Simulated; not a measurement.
## Run report: Sn$_{32}$SO$_{31}$ (charge +1), single-point calculation (part 1 of 2)

Sn$_{32}$SO$_{31}$ (defect cell, 64 atoms in the cell, total charge +1), computed with DFT PBE, scalar-relativistic, plane waves, PAW, spin-polarised.

The structure derives from an entry of the Crystallography Open Database.

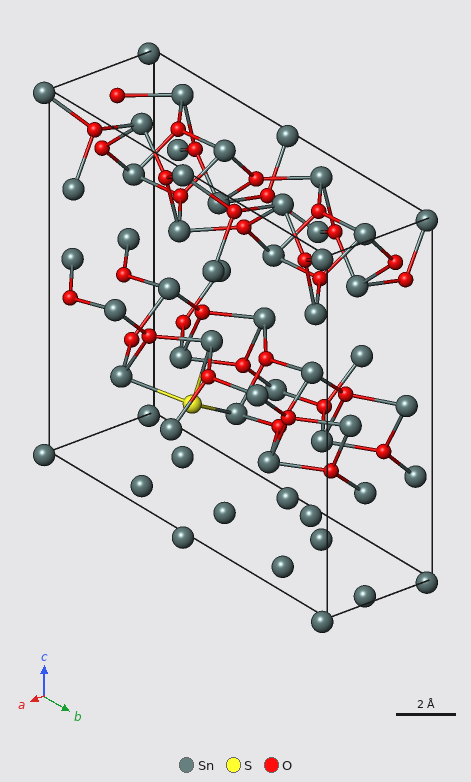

Figure 1. The structure as given in the input (ball-and-stick view of the cell of the calculation, seen slightly off an axis). An atom can appear more than once, as a periodic image. Near neighbours in the periodic cell (some may lie outside the picture): Sn has 3 O at 2.07 to 2.23 Å; Sn has 2 O at 2.08 to 2.16 Å and 1 S at 2.55 to 2.62 Å; S has 3 Sn at 2.55 to 2.62 Å; O has 3 Sn at 2.07 to 2.23 Å.

## The input
```yaml
crystal:
  lattice:
    - [-10.0, 0.0, 0.0]
    - [0.0, -11.44, 0.0]
    - [0.0, 5.72, 11.12]
  atoms:
    - { symbol: Sn, position: [0.0019416007, -0.0180343155, -0.0180530529] }
    - { symbol: Sn, position: [0.0020170187, 0.481137098, -0.0158929567] }
    - { symbol: Sn, position: [0.7571892241, 0.7478540089, -0.0002526596] }
    - { symbol: Sn, position: [0.7551810038, 0.2401105391, -0.0115137817] }
    - { symbol: Sn, position: [0.5054686079, 0.4440217447, -0.0188136657] }
    - { symbol: Sn, position: [0.5017894358, -0.0528395293, -0.0176287116] }
    - { symbol: Sn, position: [0.2549496971, 0.1986026564, -0.0049628909] }
    - { symbol: Sn, position: [0.2535743212, 0.6971338054, -0.0030986369] }
    - { symbol: Sn, position: [0.0001397609, 0.236662015, 0.4991617338] }
    - { symbol: Sn, position: [-0.0027006602, 0.7465821968, 0.4984428755] }
    - { symbol: Sn, position: [0.747160851, -0.0116755378, 0.4984691704] }
    - { symbol: Sn, position: [0.7624210903, 0.4947614824, 0.5064582868], spin: 0.2 }
    - { symbol: Sn, position: [0.4894002574, 0.752924975, 0.5086447608] }
    - { symbol: Sn, position: [0.5032419353, 0.2435054209, 0.5075733036] }
    - { symbol: Sn, position: [0.2485616948, 0.4905082473, 0.5116160426] }
    - { symbol: Sn, position: [0.2414046422, -0.0005441111, 0.5035937355] }
    - { symbol: Sn, position: [0.7575015039, 0.1676488494, 0.257732193], spin: 0.2 }
    - { symbol: Sn, position: [0.7331919311, 0.6889524526, 0.2587736871] }
    - { symbol: Sn, position: [0.4934978924, 0.9456928708, 0.2656454418] }
    - { symbol: Sn, position: [0.4536354777, 0.4675472753, 0.2597595627] }
    - { symbol: Sn, position: [0.2477134079, 0.6976343109, 0.2679291879] }
    - { symbol: Sn, position: [0.2569131274, 0.1928791809, 0.2672733925] }
    - { symbol: Sn, position: [0.0058833666, 0.4401562614, 0.2644718876] }
    - { symbol: Sn, position: [-0.0005477481, 0.9403928959, 0.2552912565] }
    - { symbol: Sn, position: [0.7496150453, 0.373327808, 0.7530070415] }
    - { symbol: Sn, position: [0.7476808834, 0.8627798099, 0.7493904103] }
    - { symbol: Sn, position: [0.5033058172, 0.1167418629, 0.7644154047] }
    - { symbol: Sn, position: [0.5016509606, 0.6188777673, 0.7719028025] }
    - { symbol: Sn, position: [0.2497659706, 0.8250841261, 0.7550715277] }
    - { symbol: Sn, position: [0.2517537303, 0.3273820851, 0.7553606936] }
    - { symbol: Sn, position: [0.0017334633, 0.5908355233, 0.7699232031] }
    - { symbol: Sn, position: [0.0038131573, 0.0879902255, 0.7647408154] }
    - { symbol: S, position: [0.6909245444, 0.397654471, 0.2804591811], spin: 0.2 }
    - { symbol: O, position: [0.6688721779, 0.8886144313, 0.3196840432] }
    - { symbol: O, position: [0.422164287, 0.0501476267, 0.4483853543] }
    - { symbol: O, position: [0.4129210288, 0.5585202128, 0.4496527867] }
    - { symbol: O, position: [0.1728807378, 0.8909745482, 0.320588311] }
    - { symbol: O, position: [0.1811097143, 0.3885972091, 0.3278581618] }
    - { symbol: O, position: [0.9408228034, 0.5495885212, 0.4529947982] }
    - { symbol: O, position: [0.9182575657, 0.0439555944, 0.4355048092] }
    - { symbol: O, position: [0.8364716916, 0.3574349414, 0.9025896169] }
    - { symbol: O, position: [0.8344695905, 0.8574116925, 0.905560779] }
    - { symbol: O, position: [0.675448389, 0.0674014888, 0.8335168434] }
    - { symbol: O, position: [0.6706704424, 0.5757750048, 0.8491003808] }
    - { symbol: O, position: [0.431025618, 0.7542603505, 0.9490412937] }
    - { symbol: O, position: [0.4335293019, 0.2499082608, 0.9433667873] }
    - { symbol: O, position: [0.0767837476, 0.437097617, 0.807591723] }
    - { symbol: O, position: [0.0731725609, -0.0676669329, 0.8034237383] }
    - { symbol: O, position: [0.8302387836, 0.2950738871, 0.436055126], spin: 0.2 }
    - { symbol: O, position: [0.8164259027, 0.7907595287, 0.4374809929] }
    - { symbol: O, position: [0.5783004581, 0.1371672781, 0.325995092] }
    - { symbol: O, position: [0.5487408638, 0.6565133008, 0.3220883063] }
    - { symbol: O, position: [0.3102153292, 0.8061666938, 0.4546686309] }
    - { symbol: O, position: [0.3291101664, 0.2976317174, 0.4491700856] }
    - { symbol: O, position: [0.0699225678, 0.6386449137, 0.3171207319] }
    - { symbol: O, position: [0.0784244048, 0.1352401042, 0.3184643777] }
    - { symbol: O, position: [0.5746301368, 0.3114702467, 0.8027028948] }
    - { symbol: O, position: [0.5704395846, 0.8115369942, 0.8043872213] }
    - { symbol: O, position: [0.3320629414, -0.0068181734, 0.9072369267] }
    - { symbol: O, position: [0.3368024926, 0.4945074016, 0.9082546599] }
    - { symbol: O, position: [0.1697395597, 0.7144957945, 0.845543573] }
    - { symbol: O, position: [0.1714239831, 0.212436472, 0.8422601058] }
    - { symbol: O, position: [0.9333497339, 0.6400524833, 0.9501599274] }
    - { symbol: O, position: [0.9357910477, 0.1388003767, 0.9449855133] }
magnetization:
  spin_polarized: true
total_charge: 1
basis:
  ecutwfc: 420
  fft_grid_basis: typed
kpoints:
  mp_grid: { grid: [1, 1, 1] }
hamiltonian:
  xc: pbe
  pseudopotentials: { kind: paw }
scf:
  occupations: { method: gaussian, width: 0.05 }
output:
  forces: true
  stress: false
  eigenvalues: true
  bader: true
  write_density: true
  volumetric_format: npy
  populations: true
```

Machine: 8 threads of Arm Neoverse N1, 98 GiB of memory available, shared host.

Command:
```bash
dft run input.yaml --threads 8 --pin off --max-ram 16384MiB --backend cpu --events-out ev --progress --plain --runs-dir out
```

## Log
```
Engine: dft, aarch64-unknown-linux-gnu
Pseudopotentials: kind: paw
Pseudopotential: Sn, paw, valence charge 14, recommended cutoff 420 eV (normal), Sn.paw
Pseudopotential: S, paw, valence charge 6, recommended cutoff 420 eV (normal), S.paw
Pseudopotential: O, paw, valence charge 6, recommended cutoff 420 eV (normal), O.paw
Functional definition: PBE
  parameter kappa = 0.804
  parameter beta = 0.06672455060314922
  exchange = pbe_x(kappa = kappa, mu = beta*pi^2/3)
  correlation = pbe_c(beta = beta)
Crystal: 64 atoms, lattice volume = 1272.128 Å³
Basis set: ecut = 420 eV, 24819 PW (Γ), exchange–correlation on 144×160×180 points (8 copies of the dense FFT grid, shifted against one another)
Bands: 384, of which v1, the nominal top of the filled ones, is band 320 counted from 1 (319 counted from 0)
Symmetry: 1 space group operations
Space group: P1 (ITA 1), of the structure as read, at distance tolerance 1.1e-4 Å
Magnetic group: BNS 1.1 (UNI 1), of the structure as read, at distance tolerance 1.1e-4 Å
k-points: 1
Non-local potential: Sn, projectors of the file, l = 0: 2, l = 1: 2, l = 2: 2, l = 3: 2
Non-local potential: S, projectors of the file, l = 0: 2, l = 1: 2, l = 2: 2
Non-local potential: O, projectors of the file, l = 0: 2, l = 1: 2, l = 2: 1
PAW form: soft (Blöchl's): semilocal exchange-correlation on the pseudo side does not see the compensation charge
PAW one-centre angular grid: Sn, 590 points (default); XC on 64 Gauss nodes
PAW one-centre angular grid: S, 110 points (default); XC on 64 Gauss nodes
PAW one-centre angular grid: O, 110 points (default); XC on 64 Gauss nodes
Initial density: superposition of atomic densities (chi_scale 0.1, normalization cell, long waves kept (reshape's long-wave potential 0.38 eV rms))
Starting moments: Σ|m| = 0.8 μB on 4 of 64 sites
Initial wavefunctions: pseudopotential atomic-orbital guess
Functional: x = pbe(κ = 0.804, μ = 0.2195149727645171), c = pbe(β = 0.06672455060314922)
SCF iter   1: F=—  HF=-211284.212462 eV  |F-HF|=—  |Δ(HF+E_count)|=         —  Δρ=2.40e-2 (↑2.33e-2 ↓2.40e-2)  dr2=3.61e1  dr2_m=8.36e-2  M=0.037 μB ∫|m|=0.123 μB  β_m=0.30  ethr=3.10e-3  ⟨swp⟩=6.0  Hψ=2864  notcnv=0
preconditioner: auto → Kerker (q_TF=auto, 2.433 Å⁻¹)  [metal: Δε(μ)=0.003 eV  Ē_g=18.081 eV  σ=0.050 eV  W_gap=0.04  n_scr=306 (ndim 8)  ℏωp=26.3 eV  f_vac=0.008  D(μ)=22.54/eV (n_scr^D=132)]
spin=Collinear: Kerker preconditioning applied to the charge; magnetization (m = ρ↑ − ρ↓) channel mixes plain (no charge-response kernel on spin).
SCF iter   2: F=—  HF=-211279.947606 eV  |F-HF|=—  |Δ(HF+E_count)|=    4.26e0  Δρ=1.72e-2 (↑1.67e-2 ↓1.72e-2)  dr2=2.14e1  dr2_m=4.30e-2  M=0.038 μB ∫|m|=0.106 μB  β_m=0.30  ethr=3.10e-3  ⟨swp⟩=2.0  Hψ=894  notcnv=0  defer=118
SCF iter   3: F=—  HF=-211274.984868 eV  |F-HF|=—  |Δ(HF+E_count)|=    4.96e0  Δρ=5.59e-3 (↑5.59e-3 ↓5.56e-3)  dr2=2.57e0  dr2_m=2.20e-2  M=0.082 μB ∫|m|=0.130 μB  β_m=0.30  ethr=3.10e-3  ⟨swp⟩=4.0  Hψ=1312  notcnv=0  defer=118
SCF iter   4: F=—  HF=-211274.559542 eV  |F-HF|=—  |Δ(HF+E_count)|=   4.25e-1  Δρ=3.49e-3 (↑3.49e-3 ↓3.45e-3)  dr2=1.19e0  dr2_m=1.16e-2  M=0.074 μB ∫|m|=0.114 μB  β_m=0.30  ethr=4.02e-4  ⟨swp⟩=3.0  Hψ=903  notcnv=0  defer=115
SCF iter   5: F=—  HF=-211274.477200 eV  |F-HF|=—  |Δ(HF+E_count)|=   8.23e-2  Δρ=2.12e-3 (↑2.12e-3 ↓2.11e-3)  dr2=4.40e-1  dr2_m=6.14e-3  M=0.081 μB ∫|m|=0.113 μB  β_m=0.30  ethr=1.87e-4  ⟨swp⟩=5.0  Hψ=1253  notcnv=0  defer=115
SCF iter   6: F=—  HF=-211274.463735 eV  |F-HF|=—  |Δ(HF+E_count)|=   1.35e-2  Δρ=1.37e-3 (↑1.28e-3 ↓1.37e-3)  dr2=1.29e-1  dr2_m=3.27e-3  M=0.086 μB ∫|m|=0.112 μB  β_m=0.30  ethr=6.88e-5  ⟨swp⟩=3.0  Hψ=926  notcnv=0  defer=115
SCF iter   7: F=—  HF=-211274.447612 eV  |F-HF|=—  |Δ(HF+E_count)|=   1.61e-2  Δρ=7.47e-4 (↑6.99e-4 ↓7.47e-4)  dr2=4.24e-2  dr2_m=1.77e-3  M=0.088 μB ∫|m|=0.111 μB  β_m=0.30  ethr=2.02e-5  ⟨swp⟩=2.0  Hψ=1233  notcnv=0  defer=115
Mixer restart at iter 7: flushing history
spin-set hold released at iteration 7 (site moments contracting): the magnetisation degrees of freedom join the quasi-Newton model from the next iteration; the mixer history was flushed
SCF iter   8: F=—  HF=-211274.451239 eV  |F-HF|=—  |Δ(HF+E_count)|=   3.63e-3  Δρ=5.74e-4 (↑5.46e-4 ↓5.74e-4)  dr2=3.39e-2  dr2_m=9.75e-4  M=0.087 μB ∫|m|=0.108 μB  β_m=0.65  ethr=6.64e-6  ⟨swp⟩=1.0  Hψ=653  notcnv=0  defer=115
SCF iter   9: F=—  HF=-211274.456227 eV  |F-HF|=—  |Δ(HF+E_count)|=   4.99e-3  Δρ=2.26e-4 (↑2.21e-4 ↓2.26e-4)  dr2=1.32e-2  dr2_m=9.24e-6  M=0.080 μB ∫|m|=0.094 μB  β_m=0.66  ethr=5.31e-6  ⟨swp⟩=2.0  Hψ=705  notcnv=0  defer=115
SCF iter  10: F=—  HF=-211274.455575 eV  |F-HF|=—  |Δ(HF+E_count)|=   6.53e-4  Δρ=1.49e-4 (↑1.49e-4 ↓1.45e-4)  dr2=5.72e-3  dr2_m=3.07e-5  M=0.078 μB ∫|m|=0.090 μB  β_m=0.82  ethr=2.07e-6  ⟨swp⟩=2.0  Hψ=821  notcnv=0  defer=115
SCF iter  11: F=—  HF=-211274.455130 eV  |F-HF|=—  |Δ(HF+E_count)|=   4.44e-4  Δρ=1.46e-4 (↑1.46e-4 ↓1.45e-4)  dr2=2.32e-3  dr2_m=4.53e-6  M=0.071 μB ∫|m|=0.082 μB  β_m=0.71  ethr=8.95e-7  ⟨swp⟩=2.0  Hψ=911  notcnv=0  defer=115
SCF iter  12: F=—  HF=-211274.454816 eV  |F-HF|=—  |Δ(HF+E_count)|=   3.14e-4  Δρ=5.71e-5 (↑5.33e-5 ↓5.71e-5)  dr2=4.31e-4  dr2_m=2.94e-6  M=0.069 μB ∫|m|=0.079 μB  β_m=0.83  ethr=3.62e-7  ⟨swp⟩=2.0  Hψ=927  notcnv=0  defer=115
SCF iter  13: F=—  HF=-211274.454826 eV  |F-HF|=—  |Δ(HF+E_count)|=   9.22e-6  Δρ=2.62e-5 (↑2.62e-5 ↓2.54e-5)  dr2=1.27e-4  dr2_m=2.23e-7  M=0.065 μB ∫|m|=0.075 μB  β_m=0.92  ethr=6.75e-8  ⟨swp⟩=2.0  Hψ=887  notcnv=0  defer=115
SCF iter  14: F=—  HF=-211274.454840 eV  |F-HF|=—  |Δ(HF+E_count)|=   1.41e-5  Δρ=2.32e-5 (↑2.32e-5 ↓2.20e-5)  dr2=4.73e-5  dr2_m=1.32e-7  M=0.062 μB ∫|m|=0.071 μB  β_m=0.81  ethr=1.99e-8  ⟨swp⟩=2.0  Hψ=909  notcnv=0  defer=115
SCF iter  15: F=—  HF=-211274.455057 eV  |F-HF|=—  |Δ(HF+E_count)|=   2.17e-4  Δρ=1.08e-5 (↑1.00e-5 ↓1.08e-5)  dr2=1.92e-5  dr2_m=1.31e-7  M=0.060 μB ∫|m|=0.069 μB  β_m=0.86  ethr=7.41e-9  ⟨swp⟩=3.0  Hψ=1051  notcnv=0  defer=112
SCF iter  16: F=—  HF=-211274.455056 eV  |F-HF|=—  |Δ(HF+E_count)|=   1.19e-6  Δρ=5.47e-6 (↑5.47e-6 ↓5.13e-6)  dr2=6.24e-6  dr2_m=6.80e-8  M=0.058 μB ∫|m|=0.066 μB  β_m=0.84  ethr=3.00e-9  ⟨swp⟩=2.0  Hψ=883  notcnv=0  defer=112
SCF iter  17: F=—  HF=-211274.455055 eV  |F-HF|=—  |Δ(HF+E_count)|=   7.15e-7  Δρ=3.55e-6 (↑3.55e-6 ↓3.13e-6)  dr2=8.87e-7  dr2_m=6.11e-8  M=0.055 μB ∫|m|=0.063 μB  β_m=0.88  ethr=9.76e-10  ⟨swp⟩=2.0  Hψ=914  notcnv=0  defer=112
SCF iter  18: F=—  HF=-211274.455055 eV  |F-HF|=—  |Δ(HF+E_count)|=   1.22e-7  Δρ=3.33e-6 (↑2.79e-6 ↓3.33e-6)  dr2=4.18e-7  dr2_m=5.77e-8  M=0.053 μB ∫|m|=0.061 μB  β_m=0.94  ethr=1.39e-10  ⟨swp⟩=2.0  Hψ=964  notcnv=0  defer=112
SCF iter  19: F=—  HF=-211274.455056 eV  |F-HF|=—  |Δ(HF+E_count)|=   1.60e-7  Δρ=2.93e-6 (↑2.93e-6 ↓2.75e-6)  dr2=2.11e-7  dr2_m=5.23e-8  M=0.051 μB ∫|m|=0.059 μB  β_m=0.95  ethr=6.54e-11  ⟨swp⟩=2.0  Hψ=976  notcnv=0  defer=112
SCF iter  20: F=—  HF=-211274.455056 eV  |F-HF|=—  |Δ(HF+E_count)|=   1.91e-7  Δρ=2.60e-6 (↑2.60e-6 ↓1.82e-6)  dr2=7.33e-8  dr2_m=4.59e-8  M=0.048 μB ∫|m|=0.055 μB  β_m=0.97  ethr=1.56e-11  ⟨swp⟩=10.0  Hψ=4484  notcnv=0
SCF iter  21: F=—  HF=-211274.455056 eV  |F-HF|=—  |Δ(HF+E_count)|=   7.48e-8  Δρ=2.48e-6 (↑1.78e-6 ↓2.48e-6)  dr2=5.03e-8  dr2_m=4.43e-8  M=0.047 μB ∫|m|=0.054 μB  β_m=0.99  ethr=1.15e-11  ⟨swp⟩=3.5  Hψ=1775  notcnv=0
SCF iter  22: F=—  HF=-211274.455056 eV  |F-HF|=—  |Δ(HF+E_count)|=   1.44e-7  Δρ=1.97e-6 (↑1.85e-6 ↓1.97e-6)  dr2=1.94e-8  dr2_m=4.01e-8  M=0.045 μB ∫|m|=0.051 μB  β_m=0.99  ethr=7.86e-12  ⟨swp⟩=4.0  Hψ=2151  notcnv=0
SCF iter  23: F=—  HF=-211274.455056 eV  |F-HF|=—  |Δ(HF+E_count)|=   1.58e-7  Δρ=1.94e-6 (↑1.67e-6 ↓1.94e-6)  dr2=1.26e-8  dr2_m=3.52e-8  M=0.042 μB ∫|m|=0.048 μB  β_m=1.00  ethr=3.04e-12  ⟨swp⟩=4.0  Hψ=2198  notcnv=0
SCF iter  24: F=—  HF=-211274.455056 eV  |F-HF|=—  |Δ(HF+E_count)|=   1.61e-7  Δρ=1.78e-6 (↑1.78e-6 ↓1.65e-6)  dr2=1.49e-8  dr2_m=3.05e-8  M=0.039 μB ∫|m|=0.045 μB  β_m=1.00  ethr=1.97e-12  ⟨swp⟩=4.0  Hψ=2312  notcnv=0
SCF iter  25: F=—  HF=-211274.455057 eV  |F-HF|=—  |Δ(HF+E_count)|=   2.36e-7  Δρ=1.59e-6 (↑1.43e-6 ↓1.59e-6)  dr2=1.78e-8  dr2_m=2.37e-8  M=0.035 μB ∫|m|=0.040 μB  β_m=1.00  ethr=1.97e-12  ⟨swp⟩=4.5  Hψ=2404  notcnv=0
SCF iter  26: F=—  HF=-211274.455057 eV  |F-HF|=—  |Δ(HF+E_count)|=   1.73e-7  Δρ=1.38e-6 (↑1.27e-6 ↓1.38e-6)  dr2=1.21e-8  dr2_m=1.87e-8  M=0.031 μB ∫|m|=0.036 μB  β_m=1.00  ethr=1.97e-12  ⟨swp⟩=5.0  Hψ=2668  notcnv=0
SCF iter  27: F=—  HF=-211274.455057 eV  |F-HF|=—  |Δ(HF+E_count)|=   3.11e-7  Δρ=9.53e-7 (↑9.53e-7 ↓9.43e-7)  dr2=7.01e-9  dr2_m=9.90e-9  M=0.023 μB ∫|m|=0.026 μB  β_m=1.00  ethr=1.89e-12  ⟨swp⟩=5.5  Hψ=2501  notcnv=0
SCF iter  28: F=—  HF=-211274.455057 eV  |F-HF|=—  |Δ(HF+E_count)|=   2.42e-7  Δρ=6.38e-7 (↑6.38e-7 ↓5.16e-7)  dr2=1.31e-8  dr2_m=3.18e-9  M=0.013 μB ∫|m|=0.015 μB  β_m=1.00  ethr=1.10e-12  ⟨swp⟩=6.0  Hψ=2748  notcnv=0
SCF iter  29: F=—  HF=-211274.455057 eV  |F-HF|=—  |Δ(HF+E_count)|=   7.65e-8  Δρ=4.38e-7 (↑3.98e-7 ↓4.38e-7)  dr2=1.02e-8  dr2_m=1.09e-9  M=0.008 μB ∫|m|=0.009 μB  β_m=1.00  ethr=1.10e-12  ⟨swp⟩=5.0  Hψ=2316  notcnv=0
SCF iter  30: F=-211274.455057 eV  HF=-211274.455057 eV  |F-HF|=9.31e-9  |Δ(HF+E_count)|=   3.98e-8  Δρ=3.72e-7 (↑3.72e-7 ↓3.56e-7)  dr2=1.04e-8  dr2_m=1.13e-11  M=0.001 μB ∫|m|=0.001 μB  ethr=1.10e-12  ⟨swp⟩=5.5  Hψ=2548  notcnv=0
SCF 1 converged in 30 iterations: F = -211274.455057 eV  dr2 = 1.04e-8
  greatest PAW one-centre occupation: 0.993 electrons in one spin orbital (limit 2), on the Sn atom at site 27 (counted from 0), in its partial waves of l = 2
```

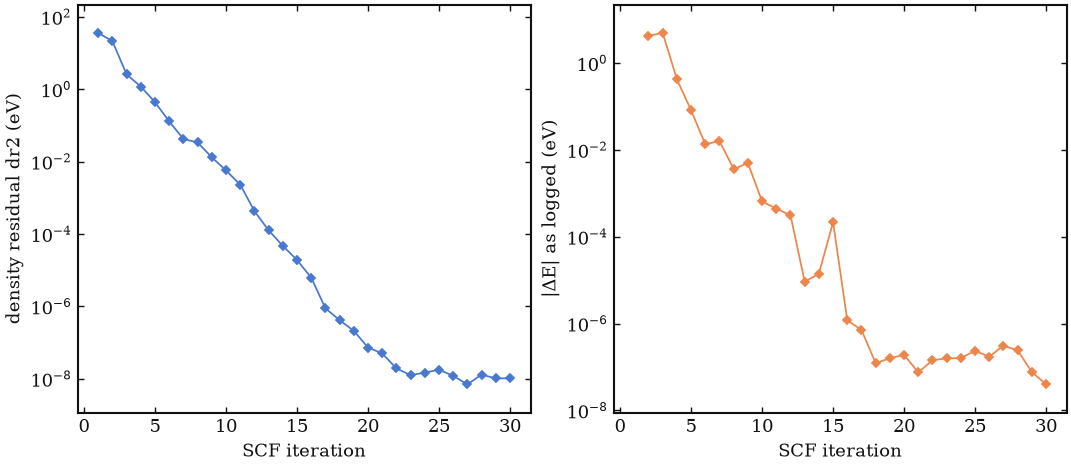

Figure 2. Convergence of the self-consistent field: density residual dr2 and size of the energy change against the SCF iteration. The residual falls almost steadily, with no more than small rises.

```
WARN: the starting moments were not kept: the SCF closed with an absolute magnetisation of 8.5e-4 μB, where they sum to 0.8 μB in size (4 sites). That is at most 0.1 of that sum. Measured as dr2_m measures the in/out step, that magnetisation stands 1.6e-8 eV from none, at or under the dr2_threshold of 1.0e-7 eV: it is no larger than a step whose dr2_m would equal this threshold. The system may hold no moment; this SCF shows only that its start led to no more than that. To try another start: raise the starting moments (crystal.atoms[].spin, magnetization.per_species, magnetization.initial_magnetization, or on a non-collinear deck that types none of these the spinor_matrix: blocks that start its atoms; where the total moment is fixed, keep their sum and leave initial_magnetization as it is; typed ones take the place of any that the run laid by itself, positive ones on a crystal's lanthanoids without a Hubbard term where scf.initial_density.shell_occupations: [] is typed) or, if the notice of its spin-set hold's release reads "site moments contracting" or "site moments show no strong build", lengthen the hold (scf.mixing.spin_hold: { on: { confirm: 4 } }). Each may lead to a state that holds a moment. A second SCF, from the converged charge density, with the starting moments and any scf.initial_density.shell_occupations laid on it anew, would have followed, and was not run: the deck does not ask for one (magnetization.retry_lost_moments is false, the default). To let it run, set magnetization.retry_lost_moments: true and run the deck again, where that key's refused combinations let it; where memory then withholds it, that run's warning says so.
SCF converged after 30 iterations
Magnetization: 0.0007 μB (319.5004 up, 319.4996 down)
Absolute magnetization: 0.0008 μB (∫|ρ↑−ρ↓|, with the PAW one-centre terms)
Spin contamination: 0.0000 ħ² per cell (⟨S²⟩ above its minimum at these occupations)
```

Timing: the run behind this (64 atoms in its input) took 3.6 min (wall time) on 8 threads of Arm Neoverse N1. The machine was shared, and the program was a development build.
